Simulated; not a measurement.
# HoO: one candidate of a structure search

Where does this trial cell of HoO go when cell and atoms are let free?

Method: DFT PBE, scalar-relativistic, plane waves, PAW; 4f electrons in the core of a trivalent norm-conserving potential.

2 further runs of the same task are left out: 1 that didn't finish, 1 set aside as unsound or not needed.

## Step 1: Starting point

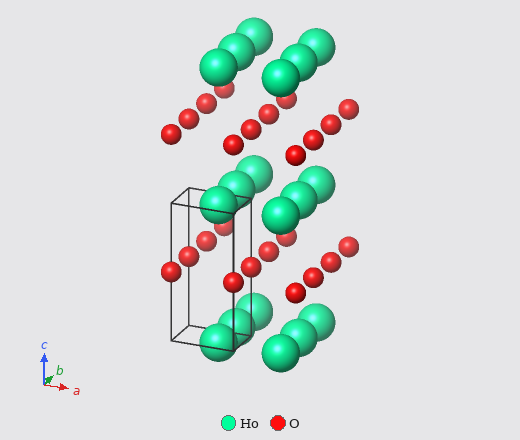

Start, viewed slightly off an axis; holmium green, oxygen red. 2×3×2 cells are drawn. Atoms on the faces are drawn again on the opposite ones.

As a file:

```cif
data_structure
_symmetry_space_group_name_H-M 'P-6m2'
_symmetry_Int_Tables_number 187
_cell_length_a 3.1474
_cell_length_b 3.1474
_cell_length_c 5.2499
_cell_angle_alpha 90.000
_cell_angle_beta 90.000
_cell_angle_gamma 120.000
_cell_volume 45.04
loop_
_atom_site_label
_atom_site_type_symbol
_atom_site_symmetry_multiplicity
_atom_site_Wyckoff_symbol
_atom_site_fract_x
_atom_site_fract_y
_atom_site_fract_z
_atom_site_occupancy
Ho1 Ho 1 e 0.66667 0.33333 0.00000 1
O1 O 1 b 0.00000 0.00000 0.50000 1
```

A structure generator made this guess: species swapped into a database cell of CaLa (P-6m2, No. 187), with O on the Ca sites and Ho on the La sites. Its size is a rough estimate.

## Step 2: A first look at the guess

input.yaml

```yaml
crystal:
  lattice:
    - [3.14743192, 0.0, 0.0]
    - [-1.57371596, 2.725756, 0.0]
    - [0.0, 0.0, 5.24991238]
  atoms:
    - { symbol: Ho, position: [0.66666667, 0.33333333, 0.0] }
    - { symbol: O, position: [0.0, 0.0, 0.5] }
basis:
  ecutwfc: 690
kpoints:
  mp_grid: { grid: [6, 6, 4] }
hamiltonian:
  xc: pbe
  pseudopotentials:
    kind: paw
    paw: { Ho: "pseudopotentials/pbe/nc/lanthanide_3plus/Ho.nc.paw" }
scf:
  occupations: { method: gaussian, width: 0.1 }
  lower_state_search: "off"
output:
  forces: true
  stress: true
  eigenvalues: true
```

Launch:

```sh
dft run input.yaml --threads 1 --pin off --max-ram 2560MiB --backend cpu --events-out ev --progress --plain --runs-dir out
```

The log of the run, cut to the lines that bear on the results:

```text
Warning: RAYON_NUM_THREADS=1 ignored (pool sized by the plan → 1); use --threads N
Ho: read from a norm-conserving record beside PAW files; such a site has no one-centre terms, and under a hybrid no exact exchange with its core (scaled_semilocal), whatever hamiltonian.pseudopotentials.frozen_core_exchange says
[...]
Pseudopotentials: kind: paw
Pseudopotential: Ho, nc, valence charge 11, recommended cutoff 680.284656 eV (normal), <dir>
Pseudopotential: O, paw, valence charge 6, recommended cutoff 420 eV (normal), O.paw
Functional definition: PBE
[...]
Crystal: 2 atoms, lattice volume = 45.040 Å³
Basis set: ecut = 690 eV, 1859 PW (Γ), exchange–correlation on 54×54×90 points (8 copies of the dense FFT grid, shifted against one another)
[...]
SCF converged after 12 iterations
Free energy (F): -1765.866551 eV
[...]
E sigma→0 (E₀):  -1765.856269 eV
Entropy (-TS):   -0.020564 eV (-10.282 meV/atom)
Fermi energy:    6.345652 eV
[...]
--- Forces (eV/Å), atoms counted from 1 ---
  atom   1  Ho     0.00000000    -0.00000000    -0.00000000
  atom   2  O      0.00000000    -0.00000000    -0.00000000
[...]
--- Stress (GPa, compression-positive) ---
        7.093378       0.000000       0.000000
        0.000000       7.093378       0.000000
        0.000000       0.000000     -44.745883
  P = ⅓ Tr σ = -10.1864 GPa (-101.864 kbar)
--- Band table (eV; the first three rows and the last of 21) ---
  k-point 0: bands = ["-42.9154", "-17.7029", "-17.0502", "-17.0502", "-9.3417", "3.0755", "4.4218", "6.5819", "6.5819", "8.8707", "8.9754", "8.9754", "12.5353"]
[...]
```

Wall time 6 s (1 thread of Intel Xeon at 2.50GHz (Skylake/Cascade Lake), shared host); peak memory 0.32 GiB.

Read-out: pressure -10.2 GPa, largest force 0.00 eV/Å, gap on this mesh none (metal). A cheap, loose relaxation comes first.

(Continued in part 2 of 3.)
